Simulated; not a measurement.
**Cost against accuracy in the optics of VO2 (model structure)**

Aim: to see which settings the spectrum of VO2 (model structure) depends on, and what each costs. The cell was made here by substitution or stacking, whether or not such a phase is known.

Program: an electronic-structure code. Level of theory: DFT, PBE+U, plane-wave PAW, default files, scalar-relativistic, independent-particle optical response without local fields. Results are calculated unless marked as measured.

### Step 1. The structure

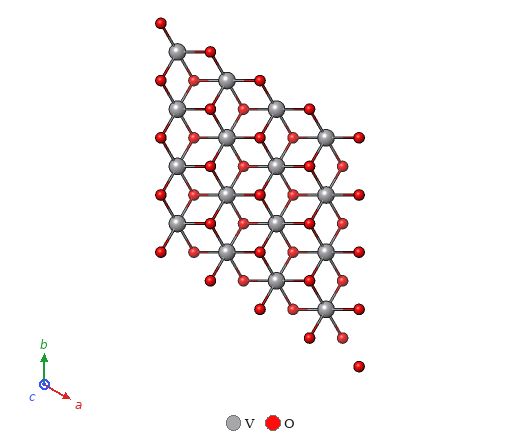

The cell as given, from above (vanadium grey, oxygen red). 4×4×1 cells are drawn. Bonds to atoms that aren't drawn are left out. Some periodic images of atoms are drawn too.

The cell holds 3 atoms: 1 V and 2 O. Cell: a = 2.637 Å, b = 2.637 Å, c = 28.382 Å, α = 90.0°, β = 90.0°, γ = 120.0°. All S replaced by O in a single layer of VS2. Vacuum lies along c. The height across the vacuum is the one that the program set for its solve, not the one typed.

### Step 2. Relaxation

Spectra hang on bond lengths, so the cell is first brought to its minimum.

This step: DFT, PBE+U, plane-wave PAW, default files, scalar-relativistic, relaxation.

input.yaml reads:

```yaml
crystal:
  lattice:
    - [2.63734981, 0.0, 0.0]
    - [-1.3186749, 2.28401193, 0.0]
    - [0.0, 0.0, 18.84047793]
  atoms:
    - { symbol: V, position: [0.33333333, 0.66666667, 0.5], spin: 2.0 }
    - { symbol: O, position: [0.0, 0.0, 0.56080425] }
    - { symbol: O, position: [0.66666667, 0.33333333, 0.43919575] }
  periodic: [true, true, false]
magnetization:
  spin_polarized: true
kpoints:
  mp_grid: { grid: [12, 12, 1] }
scf:
  occupations: { method: fermi_dirac, width: 0.05 }
hamiltonian:
  xc: pbe
  pseudopotentials: { kind: paw }
  hubbard: [{ species: V, l: d, u_eff: 3.25 }]
output:
  forces: true
  stress: true
relax:
  f_tol: 0.02
  max_steps: 50
  cell: {}
```

The run is started by

```console
> dft run input.yaml --threads 4 --pin off --max-ram 8192MiB --backend cpu --events-out ev --progress --plain --runs-dir out
```

Numbers of over 12 decimals in the logs are rounded to 6 here.

Output:

```text
[...]
cell:  # Å, volume = 216.0506 Å³
    - [2.919934, -0.080128, 0]
    - [-1.529360, 2.648929, 0]
    - [0, 0, 28.382325]
  atoms:
    - { symbol: V, position: [0.333333, 0.666667, 0.331905] }
    - { symbol: O, position: [-0.018462, -0.0092309, 0.365436] }
    - { symbol: O, position: [0.685128, 0.342564, 0.298374] }
[key lines of the parts left out:]
SCF converged after 6 iterations
Magnetization: 1.0000 μB (13.0000 up, 12.0000 down)
Free energy (F): -4046.113051 eV
Fermi energy:    -6.982079 eV
P = ½ c Tr σ = 0.0194 N/m
```

Run time: 2.3 min. Hardware: 4 threads of AMD EPYC 7R13 (Zen 3), shared host; peak memory 1.5 GiB; 8.5 min of CPU time.

With the open boundary the program solves in a cell lengthened to 28.4 Å along the normal; volumes below are of that cell.

The steps of the relaxation:

```tsv
step	energy less that of the first step (eV)	largest force component (eV/Å)	volume (Å³)
1	0.0000	0.7080	170.97
2	-0.6194	0.1602	188.04
3	-0.7792	0.0776	201.59
4	-0.7843	0.0475	204.82
5	-0.7842	0.0323	205.40
6	-0.7842	0.0000	205.47
7*	-1.0503	0.1670	205.47
8	-1.0991	0.1891	216.75
9	-1.1009	0.0061	216.87
10*	-1.1135	0.0067	216.87
11	-1.1134	0.0002	217.13
12*	-1.1135	0.0002	217.13
13	-1.1737	0.6065	217.13
14	-1.2149	0.4899	216.29
15	-1.2605	0.1622	215.17
16	-1.2636	0.0950	216.65
17	-1.2648	0.0510	215.79
18	-1.2650	0.0016	215.93
19*	-1.2661	0.0018	215.93
20	-1.2661	0.0008	216.05
21*	-1.2661	0.0008	216.05
21*	-1.2661	0.0008	216.05
```

Relaxation steps marked * repeat the geometry before them on a plane-wave basis chosen anew for their cell, so energy and pressure can jump there.

```tsv
cell as run	before	after	change
a (Å)	2.637	2.921	+10.8 %
b (Å)	2.637	3.059	+16.0 %
γ (°)	120.00	121.57	+1.3 %
```

The atoms that moved most (Å, along periodic axes as changes of fractional coordinates times the final cell, across vacuum about the mean position):

```tsv
atom	dx	dy	dz	length
O3	0.040	0.023	0.194	0.199
O2	-0.040	-0.023	-0.194	0.199
```

The relaxed structure:

```xyz
3
Lattice="2.9199 -0.0801 0.0000 -1.5294 2.6489 0.0000 0.0000 0.0000 28.3823" Properties=species:S:1:pos:R:3
V    -0.0463    1.7392    9.4202
O    -0.0398   -0.0230   10.3719
O     1.4766    0.8525    8.4686
```

The relaxation ends with a largest force component of 7.8e-4 eV/Å.

### Step 3. Spectrum

With the density converged, the vertical transitions are summed over the zone.

This step: DFT, PBE+U, plane-wave PAW, default files, scalar-relativistic, independent-particle optical response without local fields.

input.yaml reads:

```yaml
crystal:
  lattice:
    - [2.9199336667, -0.080128057, 0.0]
    - [-1.5293597606, 2.6489288151, 0.0]
    - [0.0, 0.0, 16.9]
  atoms:
    - { symbol: V, position: [0.3333333333, 0.6666666667, 0.5], spin: 2.0 }
    - { symbol: O, position: [-0.0184617946, -0.0092308973, 0.5563126801] }
    - { symbol: O, position: [0.6851284613, 0.3425642306, 0.4436873199] }
magnetization:
  spin_polarized: true
kpoints:
  mp_grid: { grid: [11, 11, 1] }
scf:
  occupations: { method: gaussian, width: 0.02 }
hamiltonian:
  xc: pbe
  pseudopotentials: { kind: paw }
  hubbard: [{ species: V, l: d, u_eff: 3.25 }]
output:
  optics:
    e_range: [0, 10]
    de: 0.05
    sigma: 0.05
    nscf_kmesh: { grid: [20, 20, 1] }
    bands: { spectra_wanted_up_to: 10 }
```

Output:

```text
[...]
Crystal: 3 atoms, lattice volume = 128.645 Å³
Basis set: ecut = 420 eV, 2501 PW (Γ)
Bands: 18, of which v1, the nominal top of the filled ones, is band 13 counted from 1 (12 counted from 0)
[...]
k-points: 36 of 121
[...]
SCF 1 converged in 29 iterations: F = -4046.113017 eV  dr2 = 2.21e-13
[...]
k-points: 61 of 121
[...]
SCF converged after 29 iterations
Magnetization: 1.0000 μB (13.0000 up, 12.0000 down)
[...]
Free energy (F): -4046.113017 eV
[...]
Fermi energy:    -3.014510 eV
[...]
(head of the table of spectra)
# eps_inf(xx yy zz) = 3.131501 2.770520 1.943259
# eps_inf_bands = all
# eps_inf_summed_bands(xx yy zz) = 3.004683 2.639463 1.793542
# eps_inf_completed(xx yy zz) = 3.131501 2.770520 1.943259
# k_sum = mesh_cells
# eps2_relative_error = 0.0007
# eps_inf_relative_error = 0.0042
# f_sum_n_eff(xx yy zz) = 8.723803 8.449643 7.239031 of n_electrons = 25.000000
# f_sum_n_eff_momentum_only(xx yy zz) = 6.793223 6.699034 5.662287
# n_bands = 24
# n_bands_set_by = photon_energy
# valid_up_to_ev = 12.306495
# evaluated_top_ev = 80.950000
# all_electron_strengths = true
# band_completion = completed
# lanczos_steps = 25
# wanted_up_to_ev = 10.000000
# change_inside_cells = 0.0046 (estimated)
```

It took 85 s on 4 threads; peak memory 1.8 GiB; 5.4 min of CPU time.

This step gave:

* magnetization: 1.0000 μB
* absolute magnetization: 1.210 μB
* site moments: 0.8327, -0.04624, -0.04624 μB
* static polarisability along x: 2.867 Å
* onset (0.5 % absorbance, or the direct gap if higher): 1.572 eV
* strongest absorbance peak: 6.214 eV
* peak absorbance: 16.31 %
* least direct gap on the mesh: 1.572 eV
* bands summed: 24
* spectra valid up to: 12.31 eV
* program's estimate of the k-sum error in Im epsilon: 0.07 %
* electrons in the f-sum: 8.724

The absorbance of the free sheet has structure finer than the step of the table below, so its rows give means over 0.5 eV, whole bins alone (the curve runs from 0 to 9.4 eV). Peaks (eV: height): E ∥ x 2.30: 4.58, 3.80: 7.23, 4.35: 10.4, 4.90: 14.8, 5.60: 14.3, 6.20: 16.2, 6.95: 13.8; E ∥ y 2.50: 3.37, 3.85: 5.27, 4.85: 14.8, 5.35: 14.0, 6.25: 14.4, 6.75: 11.9.

Table of absorbance of the free sheet by photon energy; means over each step:

```tsv
photon energy (eV)	E ∥ x (%)	E ∥ y (%)
1.0	0	0
1.5	0.836	0.346
2.0	1.38	0.759
2.5	3.34	2.51
3.0	2.22	1.70
3.5	4.71	3.23
4.0	6.25	4.37
4.5	7.98	6.12
5.0	10.9	10.9
5.5	12.4	12.1
6.0	12.9	12.2
6.5	12.3	11.6
7.0	11.6	10.5
7.5	7.77	8.17
8.0	5.17	5.85
8.5	3.77	4.18
9.0	4.54	4.61
```

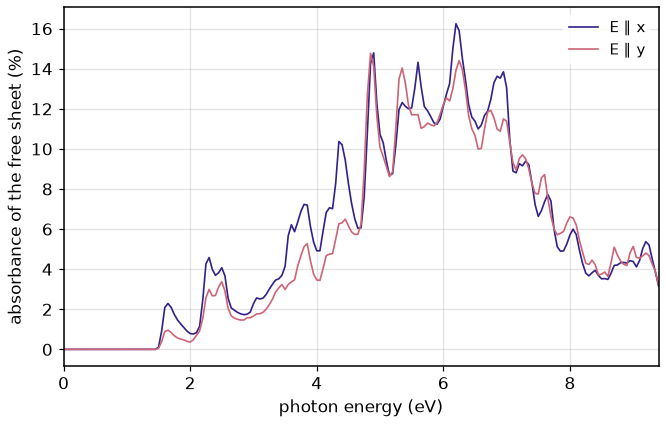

Absorbance of the free sheet, plotted against photon energy.

### Step 4. Sum at the mesh points, 19×19×1

How good is the plain sum over mesh points?

Changes to input.yaml since step 3:

```diff
@@ -24,3 +24,4 @@
     sigma: 0.05
-    nscf_kmesh: { grid: [20, 20, 1] }
+    nscf_kmesh: { grid: [19, 19, 1] }
+    kdotp_interpolation: "off"
     bands: { spectra_wanted_up_to: 10 }
```

Output:

```text
[...]
Crystal: 3 atoms, lattice volume = 128.645 Å³
Basis set: ecut = 420 eV, 2501 PW (Γ)
Bands: 18, of which v1, the nominal top of the filled ones, is band 13 counted from 1 (12 counted from 0)
[...]
k-points: 36 of 121
[...]
SCF 1 converged in 29 iterations: F = -4046.113017 eV  dr2 = 2.21e-13
[...]
k-points: 61 of 121
[...]
SCF converged after 29 iterations
Magnetization: 1.0000 μB (13.0000 up, 12.0000 down)
[...]
Free energy (F): -4046.113017 eV
[...]
Fermi energy:    -3.014510 eV
[...]
(head of the table of spectra)
# eps_inf(xx yy zz) = 3.130928 2.770055 1.942938
# eps_inf_bands = all
# eps_inf_summed_bands(xx yy zz) = 3.004157 2.639070 1.793249
# eps_inf_completed(xx yy zz) = 3.130928 2.770055 1.942938
# k_sum = mesh_points (output.optics.kdotp_interpolation: off)
# eps_inf_relative_error = 0.0041
# f_sum_n_eff(xx yy zz) = 8.724440 8.449954 7.237609 of n_electrons = 25.000000
# f_sum_n_eff_momentum_only(xx yy zz) = 6.793128 6.699876 5.661469
# n_bands = 24
# n_bands_set_by = photon_energy
# valid_up_to_ev = 12.306579
# evaluated_top_ev = 80.800000
# all_electron_strengths = true
# band_completion = completed
# lanczos_steps = 15
# wanted_up_to_ev = 10.000000
```

Wall time 47 s (4 threads); peak memory 1.3 GiB; 3 min of CPU time.

Numbers from this step:

| Quantity | Value |
| --- | --- |
| static polarisability along x | 2.866 Å |
| least direct gap on the mesh | 1.576 eV |

The sum runs over mesh points 0.13 Å⁻¹ apart with no interpolation, so peaks are partly noise of the mesh and static values carry its error.

The absorbance of the free sheet, E ∥ x has structure finer than the step of the table below, so its rows give means over 0.5 eV, whole bins alone (the curve runs from 0 to 9.4 eV). Peaks (eV: height): base run 2.30: 4.58, 3.80: 7.23, 4.35: 10.4, 4.90: 14.8, 5.60: 14.3, 6.20: 16.2, 6.95: 13.8; sum at the mesh points, 19×19×1 4.35: 10.8, 4.90: 15.6, 5.10: 11.7, 5.40: 13.7, 6.25: 16.0, 6.90: 14.0, 7.25: 10.00.

The runs together, line E ∥ x. Absorbance of the free sheet, E ∥ x against photon energy; means over each step:

```tsv
photon energy (eV)	base run (%)	sum at the mesh points, 19×19×1 (%)
1.0	0	0
1.5	0.836	0.817
2.0	1.38	1.39
2.5	3.34	3.33
3.0	2.22	2.30
3.5	4.71	4.57
4.0	6.25	6.22
4.5	7.98	8.02
5.0	10.9	10.9
5.5	12.4	12.3
6.0	12.9	13.0
6.5	12.3	12.3
7.0	11.6	11.5
7.5	7.77	7.78
8.0	5.17	5.17
8.5	3.77	3.81
9.0	4.54	4.50
```

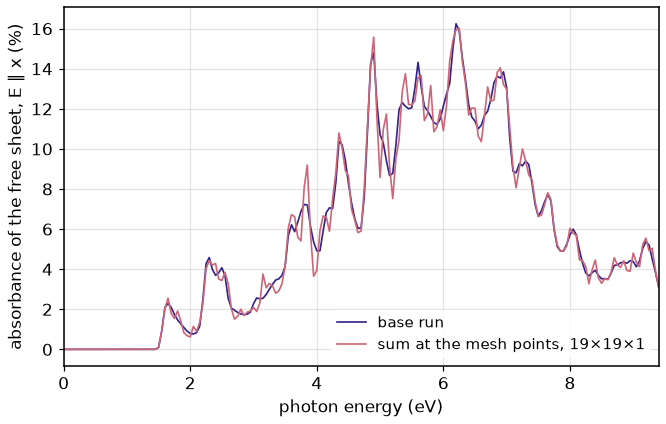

Absorbance of the free sheet, E ∥ x against photon energy.

The static polarisability stays at 2.87 Å and the least direct gap goes from 1.57 to 1.58 eV, in 56 % of the base run's time.

### Step 5. Summary of results

| Property | Result |
| --- | --- |
| static polarisability along x | 2.87 Å |
| onset (0.5 % absorbance, or the direct gap if higher) | 1.57 eV |
| strongest absorbance peak | 6.21 eV |
| peak absorbance | 16.3 % |

**Reading.** The static polarisability changes by under 1 % in “sum at the mesh points, 19×19×1”. Lines 0.05 eV wide carry a tail of absorption under the direct gap, past the threshold already at 1.52 eV. Excitons and phonon-assisted transitions are missing, and so are local fields. In the base run ε includes the program's bounded estimate of what the bands above those summed add. The magnetic state comes from one start and need not be the lowest. In the base run the cell is 16.9 Å high, and the in-plane polarisability is (ε − 1) times that height over 4π; a run in another cell uses its own height.

[Logs are printed without paths, hosts, clocks, repeated set-up lines and the standing remarks that a program may print on its own settings, such as how far it seeks lower states.]

[Hosts, paths, dates, database ids (printed as entryN), source tags and the programs' standing remarks are cut or masked in the printed files.]
